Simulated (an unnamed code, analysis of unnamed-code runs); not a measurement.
# The self-interstitial Al_i (4-fold void) in Al2ZnS4 (Fd-3m) at charge +1, part 2 of 2

Wanted: the geometry of Al_i (4-fold void) at charge +1 in Al2ZnS4 (Fd-3m), and the states that it brings. We take a cell of 56 host atoms with 1 Al put in.

unnamed code; plane-wave PAW DFT, PBEsol; relaxation and single points of a defect supercell at fixed charge in a uniform background.

So far: The structure; Relaxation, PBEsol.

## Step 2: Relaxation, PBEsol (continued)

Level of this step: plane-wave PAW DFT, PBEsol; relaxation of all atoms of a defect supercell at fixed charge in a uniform background; PAW set soft_1 (unnamed code).

Relaxation path (22 of 28):

```
step  energy less that of the first step (eV)  largest force component (eV/Å)
   1                                   0.0000                          3.0989
   2                                  -1.8163                          1.6389
   4                                  -2.6426                          0.1022
   5                                  -2.6583                          0.1095
   6                                  -2.6742                          0.1479
   7                                  -2.6816                          0.1536
   9                                  -2.6767                          0.1286
  10                                  -2.7019                          0.0282
  11                                  -2.6980                          0.0751
  13                                  -2.7036                          0.0214
  14                                  -2.7011                          0.0633
  15                                  -2.7040                          0.0094
  16                                  -2.7050                          0.0263
  18                                  -2.7163                          0.1217
  19                                  -2.7488                          0.1805
  20                                  -2.7746                          0.4108
  22                                  -3.0360                          0.2513
  23                                  -3.1273                          0.1775
  24                                  -3.1652                          0.2586
  25                                  -3.1821                          0.1641
  27                                  -3.1919                          0.0077
  28                                  -3.1919                          0.0077
```

Relaxation steps 9, 11, 14 were tried and not accepted.

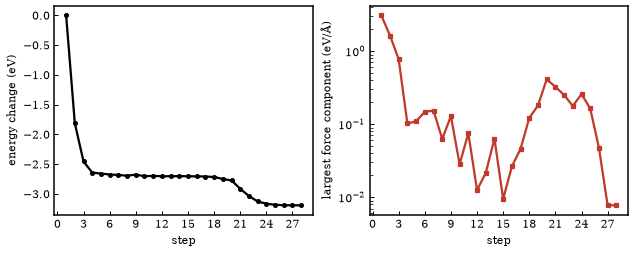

Energy and largest force along the relaxation.

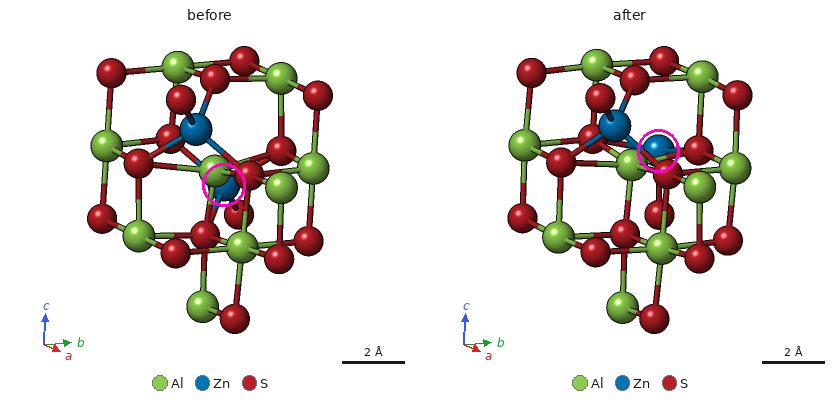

Before and after: the atoms that start within 5 Å of the centre. Zn17, which moves most, is ringed if it is among them.

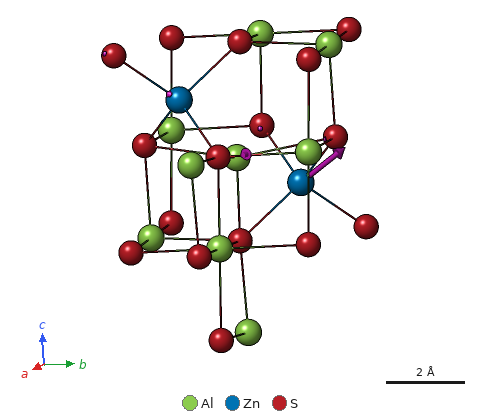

Displacements in the relaxation from the typed sites near the centre, scaled, the mean shift taken out; the longest in the cell stands for 1.67 Å.

The atoms that moved most (Å, from the sites as typed, ahead of the random displacement, the mean shift of all atoms taken out):

```
atom      dx      dy      dz  length
Zn17  -1.018   1.025   0.830   1.667
Al57  -0.534   0.159   0.042   0.558
Zn23   0.135  -0.127   0.114   0.218
 S44   0.082  -0.076   0.033   0.117
 S53   0.114   0.012  -0.021   0.116
 S33  -0.005  -0.107  -0.021   0.109
Al11   0.049  -0.040  -0.072   0.095
 Al2   0.046  -0.042  -0.072   0.095
```

The largest force component ends at 0.0077 eV/Å, within the tolerance of 0.01 eV/Å. The energy fell by 3.19 eV, counted from the randomly displaced start.

Neighbours of Al57 at the end:

```
atom  distance (Å)
 S25         2.273
 S33         2.366
 S53         2.366
 S47         2.686
 S30         2.686
Zn23         2.756
 S37         2.853
Zn17         2.989
```

## Step 3: Levels and charges at this geometry

Defect states can disperse in a cell of this size, so the energy is taken again at a 2×2×2 shifted mesh, on the relaxed structure. This run also reports how far each state near the gap is spread, and the spin density at the nuclei.

The sampling is now a 2×2×2 shifted mesh.

The input, qp1_M2.point/input.yaml:

```yaml
crystal:
  checkpoint: "../qp1_M2.relax_smeared.run"
  host: checkpoint
total_charge: 1
basis:
  ecutwfc: 420
  xc_grid: 2
hamiltonian:
  xc: pbesol
  pseudopotentials: { kind: paw, paw: { folder: soft_1 }, xc_functional: pbe }
kpoints:
  mp_grid: { grid: [2, 2, 2], shift: [0.5, 0.5, 0.5] }
magnetization:
  spin_polarized: true
  initial_magnetization: 2
  spin_locking: { lock_magnetization: hard }
scf:
  occupations: { method: fermi_dirac, width: 0.01 }
  max_iter: 80
output:
  forces: true
  eigenvalues: true
  charged_corrections:
    epsilon: 6.54
    static_epsilon: 11.03
    defect_position: [0.413281, 0.125, 0.336719]
  eigenstates: { localisation: true }
  populations: true
  efg: {}
  band_densities: [{ bands: [v1, v1] }, { bands: [c1, c1] }]
  write_density: true
  write_potential: true
  volumetric_format: npy
checkpoint:
  read: "../qp1_M2.relax_smeared.run"
  write: "../qp1_M2.point.run"
  compress: false
  write_wavefunctions: false
  write_every: 100000
```

Launch:

```sh
> dft run input.yaml --threads 4 --pin off --max-ram 7536MiB --backend cpu --events-out ev --progress --plain --runs-dir out
```

Numbers of over 12 decimals in the logs are rounded to 6 here.

The program printed:

```text
[...]
crystal.checkpoint: the structure is that of <dir>, a `relax` run, at its step 28: its result, under pbesol at a charge of 1 e; 57 atoms read, 0 with a starting moment; crystal.structure_sha256 for this input is
[...]
Crystal: 57 atoms, lattice volume = 992.076 Å³
Basis set: ecut = 420 eV, 19381 PW (Γ), exchange–correlation on 144×144×144 points (8 copies of the dense FFT grid, shifted against one another)
Bands: 227, of which v1, the nominal top of the filled ones, is band 169 counted from 1 (168 counted from 0)
Symmetry: 1 space group operations
[...]
k-points: 4 of 8 (time reversal used)
[...]
Starting moments: Σ|m| = 2 μB on 57 of 57 sites; this step starts from the density that it was given
[...]
SCF iter   9: F=-63545.864728 eV  HF=-63545.864728 eV  |F-HF|=1.84e-8  |Δ(HF+E_count)|=   5.41e-7  Δρ=8.53e-7 (↑8.53e-7 ↓7.83e-7)  dr2=2.87e-8  dr2_m=2.54e-10  M=2.000 μB ∫|m|=2.046 μB  ethr=2.96e-11  ⟨swp⟩=18.1  Hψ=18987  notcnv=0
SCF 1 converged in 9 iterations: F = -63545.864728 eV  dr2 = 2.87e-8
[...]
SCF converged after 9 iterations
Stability checked in part: among states of this total moment the steps that led to this state did not find it unstable. No probe was made; neither looks for a lower state of another moment (fixed_total_moment; see scf.lower_state_search)
Magnetization: 2.0000 μB (170.0000 up, 168.0000 down)
Absolute magnetization: 2.0492 μB (∫|ρ↑−ρ↓|, with the PAW one-centre terms)
[...]
Per-site moments (μB) at R_I (Å): [(0.00607851, 0.977736), (0.00525785, 0.979232), (0.00444895, 0.981569), [... 54 left out ...]
Free energy (F): -63545.864728 eV
[...]
Internal energy: -63545.864728 eV  (E = F + TS)
E sigma→0 (E₀):  -63545.864728 eV
Fermi energy:    8.432922 (↑ 8.880665, ↓ 7.310802) eV
[...]
--- Forces (eV/Å), atoms counted from 1 ---
  atom   1  Al    -0.04467623    -0.05955643    -0.09757739
  atom   2  Al    -0.01310190     0.02887173     0.08636203
  [... 8 atoms left out ...]
  atom  11  Al    -0.02965079     0.01288095     0.08443429
  [... 3 atoms left out ...]
  atom  15  Al    -0.05176075    -0.08559553    -0.00115668
  [... 7 atoms left out ...]
  atom  23  Zn    -0.09993352     0.09523130    -0.03393091
  [... 1 atom left out ...]
  atom  25  S     -0.04280040     0.04502611    -0.23989868
  [... 4 atoms left out ...]
  atom  30  S     -0.00656420    -0.19329390    -0.01506575
  [... 2 atoms left out ...]
  atom  33  S      0.08149578     0.19358841     0.00983162
  [... 3 atoms left out ...]
  atom  37  S      0.03195941    -0.02920174     0.16000425
  [... 9 atoms left out ...]
  atom  47  S      0.19541927     0.00865226    -0.01441944
  [... 5 atoms left out ...]
  atom  53  S     -0.19394588    -0.08011950     0.01000354
  [... 3 atoms left out ...]
  atom  57  Al    -0.03849507     0.03560799     0.05426689
  max |Σ_I F_I| component: 3.61e-6 eV/Å
--- PAW observables at the nuclei: V_zz in 10²¹ V/m², potentials from the cell's mean, atoms counted from 1 ---
  [... 20 lines on atoms farther from the defect left out ...]
  atom  11  Al V_zz =    +0.477452   η = 0.5165   by run symmetry: allowed
            electrostatic potential = -1227.876997 V   contact ρ = 10084.266033 e/Å³   contact ρ_s (e/Å³): all electrons +0.277856, valence +0.281317
  [... 6 lines on atoms farther from the defect left out ...]
  atom  15  Al V_zz =    +0.531301   η = 0.9364   by run symmetry: allowed
[...]
atom  23  Zn V_zz =    -4.649676   η = 0.1364   by run symmetry: allowed
[...]
atom  25  S  V_zz =    +4.721727   η = 0.5755   by run symmetry: allowed
[...]
atom  30  S  V_zz =    +4.717411   η = 0.5672   by run symmetry: allowed
[...]
atom  33  S  V_zz =    -4.604784   η = 0.6818   by run symmetry: allowed
[...]
atom  37  S  V_zz =    +4.343106   η = 0.3660   by run symmetry: allowed
[...]
atom  47  S  V_zz =    +4.716756   η = 0.5683   by run symmetry: allowed
[...]
atom  53  S  V_zz =    -4.606774   η = 0.6832   by run symmetry: allowed
[...]
atom  57  Al V_zz =    -1.010892   η = 0.3315   by run symmetry: allowed
[...]
--- Charged-cell corrections in eV (Makov–Payne, q = +1.000 e, ε = 6.540 of the electrons, 11.030 with the ions) ---
[...]
E_corr1          = +0.313185  (monopole, q²α_M/2εL)
  F Makov-Payne    = n/a  (the rows are of the electrons' constant alone; dft place-levels tells what screens the charge)
[...]
--- Band table (eV; the first three rows and the last of 8) ---
[...]
[... further k-points left out ...]
--- Löwdin populations: 57 sites ---
  site symbol       q [e]    m [muB]
     0     Al      2.5579     0.0176
     1     Al      2.5440     0.0153
  [... 8 atoms left out ...]
    10     Al      2.5440     0.0154
  [... 3 atoms left out ...]
    14     Al      2.5727     0.0890
  [... 7 atoms left out ...]
    22     Zn     10.6711     0.0172
  [... 1 atom left out ...]
    24      S      6.2302     0.0145
  [... 4 atoms left out ...]
    29      S      6.3819     0.0235
  [... 2 atoms left out ...]
    32      S      6.3295     0.0208
  [... 3 atoms left out ...]
    36      S      6.3895     0.0092
  [... 9 atoms left out ...]
    46      S      6.3818     0.0235
  [... 5 atoms left out ...]
    52      S      6.3296     0.0208
  [... 3 atoms left out ...]
    56     Al      2.7553     0.3892
  spilling = 0.010404 (of n_electrons = 338.000000)
--- Band densities, each state counted as filled ---
  window                                       electrons  max residual (eV)  cut levels
  bands: [v1, v1]                    1.000000 + 1.000000             1.0e-4           0
  bands: [c1, c1]                    1.000000 + 1.000000             1.0e-4           0
```

Wall time 3.2 min (4 threads of Arm Neoverse V1, shared host); peak memory 4.5 GiB; 12 min of CPU time.

Under PBEsol at a 2×2×2 shifted mesh the largest force component on this structure is 0.24 eV/Å, so it isn't at rest in these settings.

States next to the filling edge at the first k-point, on the run's own zero (eigenstates.tsv). The participation number counts the atoms that a state is spread over, of 57; bands count from 0.

```
spin  band  energy (eV)  occupation  participation  largest share on  share
down   162        5.869        1.00           32.6               S37   0.06
down   163        6.117        1.00           35.2               S48   0.05
down   164        6.155        1.00           37.8               S39   0.05
down   165        6.176        1.00           32.3               S32   0.06
down   166        6.263        1.00           42.1               S28   0.04
down   167        6.325        1.00           32.4               S49   0.09
down   168        8.422        0.00           21.5              Al57   0.15
down   169        8.797        0.00           26.3              Zn17   0.14
down   170        9.219        0.00           46.0              Zn23   0.04
down   171        9.541        0.00           34.1              Al57   0.09
down   172        9.674        0.00           39.5              Zn17   0.07
  up   164        6.136        1.00           37.9               S39   0.05
  up   165        6.159        1.00           32.0               S32   0.06
  up   166        6.243        1.00           42.0               S28   0.04
  up   167        6.303        1.00           33.0               S49   0.08
  up   168        8.158        1.00           18.0              Al57   0.18
  up   169        8.576        1.00           19.8              Zn17   0.17
  up   170        9.181        0.00           44.4               Al9   0.04
  up   171        9.416        0.00           33.4              Al57   0.09
  up   172        9.570        0.00           40.6              Zn17   0.07
  up   173        9.909        0.00           40.9               Al7   0.05
  up   174        9.965        0.00           40.2               Al5   0.07
```

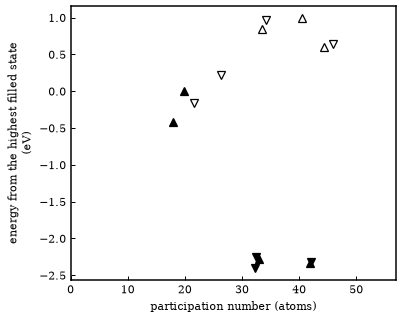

States next to the filling edge at the first k-point: energy against spread. Filled marks are occupied, open marks empty; triangles up and down are the spins.

Under PBEsol at the first k-point of a 2×2×2 shifted mesh, the highest filled state is spin up, spread over 20 of 57 atoms, and the lowest empty one, 0.15 eV below it, is spin down, spread over 22 of 57 atoms.

Löwdin populations of the atoms near the centre, and their excess over far atoms of the same element, which can also hold differences between inequivalent host sites (the log counts sites from 0):

```
atom  distance from the centre (Å)  electrons  excess
Al57                          0.56      2.755   0.194
 S47                          2.16      6.382  -0.041
 S25                          2.21      6.230  -0.193
Zn23                          2.44     10.671  -0.019
 S33                          2.53      6.330  -0.093
 S30                          2.57      6.382  -0.041
 S53                          2.89      6.330  -0.093
 S37                          2.93      6.389  -0.033
```

The largest moments in the atoms' spheres: Al57 0.14, Zn17 0.10, Al15 0.04, Al14 0.04, Al7 0.04, Al6 0.04 μB.

Contact couplings A = (2/3) μ0 ge μB gN μN ρs / (2S h), for each element's most abundant magnetic isotope:

```
atom  isotope  distance from the centre (Å)  contact spin density (e/Å³)  A (MHz)
Al57     27Al                          0.56                         8.00    690.9
Zn17     67Zn                          3.49                         18.1    375.8
Al15     27Al                          3.36                         1.73    149.0
Al14     27Al                          3.88                         1.72    148.9
 Al7     27Al                          4.58                         1.38    119.6
 Al6     27Al                          4.96                         1.38    119.5
Al13     27Al                          5.99                         1.26    108.8
 Al5     27Al                          4.68                         1.06     91.6
Al16     27Al                          5.66                        0.394     34.0
 Al1     27Al                          3.85                        0.338     29.2
```

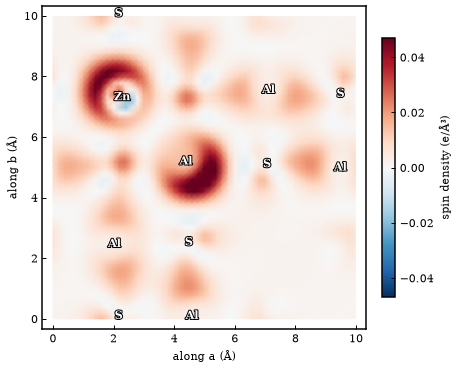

Spin density in the ab plane at fractional z = 0.337, through the centre, with atoms of Al and Zn and S within 0.45 Å of it.

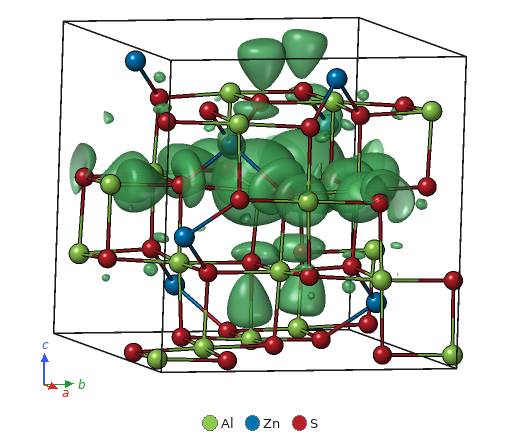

Surfaces of spin density = ±0.0069 e/Å³, which hold about 50 % of the integral of its size. The two colours are the two signs.

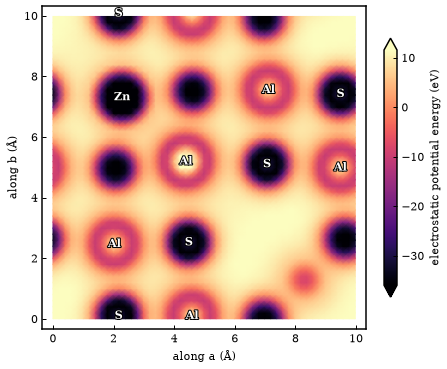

Electrostatic potential energy in the ab plane at fractional z = 0.337, through the centre, with atoms of Al and Zn and S within 0.45 Å of it. With pseudopotentials it is smooth inside the atoms' cores, unlike the true potential.

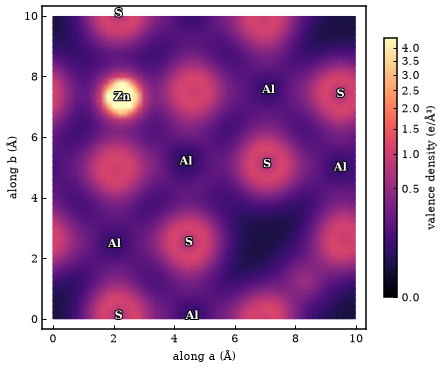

Valence density in the ab plane at fractional z = 0.337, through the centre, with atoms of Al and Zn and S within 0.45 Å of it. It is the smooth field of the valence electrons, not physical close to the nuclei. The colour scale is stretched toward low values.

From the caveats of place-levels on the PBEsol run of this state at a 2×2×2 shifted mesh, each cut to its opening words:

- charge +1 (2 μB): it parts from the run at its places by a charge that spreads by about 2.3 Å along one vector (1.7 Å or more is wide), by the spins about the atoms, where the [...]
- charge +1 (2 μB): the host's ions (past the first shell or, of a walk that freed a part, those that it held) aren't shown at rest: they stand up to 0.095 Å off their sites, 1.61 [...]
- charge +1 (2 μB): its displacements don't fall off away from the defect: farther atoms stand 0.036 Å off the host's places
- charge +1 (2 μB): its moments are held at its close (magnetization.spin_locking), by a field of 0.144 eV a Bohr magneton, and its energy and levels are of the state that this [...]

## Step 4: Outcome

```json
{
  "charge": "+1",
  "total moment": "2.00 μB, locked in the input",
  "energy over the lowest state of this charge, uncorrected": "0.24 eV",
  "energy gained in the first finished relaxation of this state as set up": "3.19 eV, from the start as set up",
  "largest displacement from the places given at the start": "1.67 Å",
  "neighbours of Al57": "S 2.27, S 2.37, S 2.37, S 2.69, S 2.69, Zn 2.76 Å",
  "correction by place-levels, image charge and alignment (PBEsol)": "0.33 eV",
  "highest filled state at the first k-point": "spin up, spread over 20 of 57 atoms",
  "lowest empty state at the first k-point": "0.15 eV below it, spin down, spread over 22 of 57 atoms"
}
```

At charge +1 the cell relaxes by 3.19 eV from its start (a figure that depends in part on that start) in its first finished relaxation; after the last one (PBEsol) atoms stand up to 1.67 Å from the places given at the start; at the first k-point the highest filled state is spread over 20 of 57 atoms and the lowest empty one lies 0.15 eV below it. place-levels (PBEsol) holds charge +1 at 0 μB (lowest) and 2 μB (0.20 eV over the lowest), and puts (+2/+1) at 1.44 eV above the valence top, with a gap of 2.37 eV. Another run of this charge, with another spin or start, lies 0.24 eV lower under PBEsol at a 2×2×2 shifted mesh, so this is not the ground state. The energy fell by 3.192 eV from the randomly displaced start; against the sites as typed, Zn17 ends farthest off, by 1.67 Å, once the mean shift is taken out. Keep in mind: PBEsol makes the gap too small and tends to spread out bound carriers; force components of up to 0.24 eV/Å remain in a run at the final settings.

[Logs are printed without paths, hosts, clocks, repeated set-up lines and the standing remarks that a program may print on its own settings, such as how far it seeks lower states.]

[Hosts, paths, dates, database ids (printed as entryN), source tags and the programs' standing remarks are cut or masked in the printed files.]

[A defect's name tells the site on which it was built; relaxed atoms can leave that site.]

[For some hosts the program warned that the k-mesh of the response run may be too coarse for force constants and the static dielectric constant; such warnings are not shown here.]
